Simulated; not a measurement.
# Infrared spectrum of BeSe from first principles

BeSe in the cubic space group F4̄3m, a = 5.085 Å. The modes were computed with LDA by linear response (a plane-wave cutoff of 420 eV and 8 × 8 × 8 k-points). Each line is drawn with a width of 12 cm⁻¹, chosen for the plot; the lines are those of transverse modes, and the longitudinal ones of polar modes lie higher.

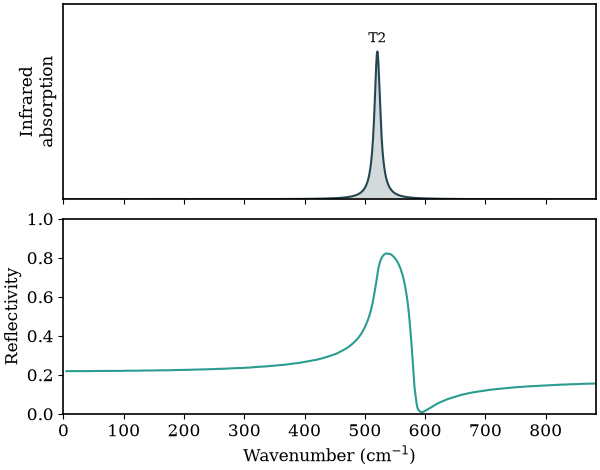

With two atoms in the primitive cell there are 3 optical modes. The two transverse ones lie at 520.7 cm⁻¹; the longitudinal one is lifted by its electric field. The vibrations raise the dielectric constant from 6.11 (electrons alone) to 7.62. By the Lyddane–Sachs–Teller relation the longitudinal partner of the single infrared mode then lies at 581 cm⁻¹. More than 80 % of the light is reflected from about 530 to 550 cm⁻¹: the reststrahlen band. The reflectivity treats each mode as an oscillator whose damping is assumed to be 2 % of its frequency.

Cost of the run (DFPT phonons, LDA, BeSe, 2 atoms, k-mesh 8×8×8, cutoff 420 eV): 8.3 s of wall time on 4 threads of Arm Neoverse V2, shared host.
